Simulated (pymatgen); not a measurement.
# Powder pattern of BaCoS₂

BaCoS₂ (space group Cmme, No. 67), with a = 6.441 Å, b = 6.493 Å and c = 8.941 Å. The X-ray powder pattern was calculated from the crystal structure from 2° to 25° for Mo Kα radiation (0.7107 Å) (kinematic theory, neutral, spherical atoms, B factors of 0.6 to 0.9 Å²). Only the 25 strongest lines are included.

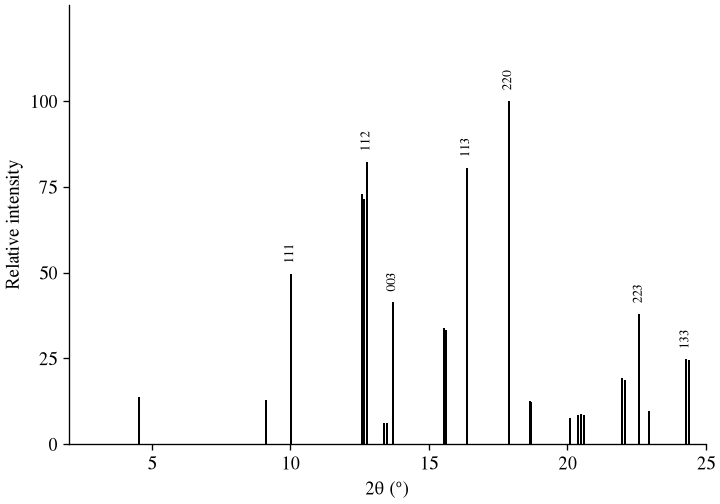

The strongest line is (220) at 2θ = 17.88°, which by Bragg's law belongs to a spacing of 2.286 Å. The next strongest, (112) at 12.77°, reaches 82 % of it. The first line, (001) at 4.56°, comes from the widest-spaced planes that reflect noticeably, 8.941 Å apart. h + k is even for every line, because the cell is C-centred. (020) and (200) lie only 0.10° apart near 12.6°, so a laboratory diffractometer would show them as one peak.

The nine strongest lines:

| 2θ (°) | d (Å) | hkl | planes | relative intensity |
| --- | --- | --- | --- | --- |
| 10.02 | 4.071 | 111 | 8 | 50 |
| 12.57 | 3.246 | 020 | 2 | 73 |
| 12.67 | 3.221 | 200 | 2 | 71 |
| 12.77 | 3.197 | 112 | 8 | 82 |
| 13.70 | 2.980 | 003 | 2 | 41 |
| 15.55 | 2.627 | 022 | 4 | 34 |
| 16.37 | 2.497 | 113 | 8 | 81 |
| 17.88 | 2.286 | 220 | 4 | 100 |
| 22.59 | 1.814 | 223 | 8 | 38 |

Measured cost: 1.4 s on 1 thread of Arm Neoverse V1, shared host (pymatgen, X-ray powder pattern, BaCoS2).
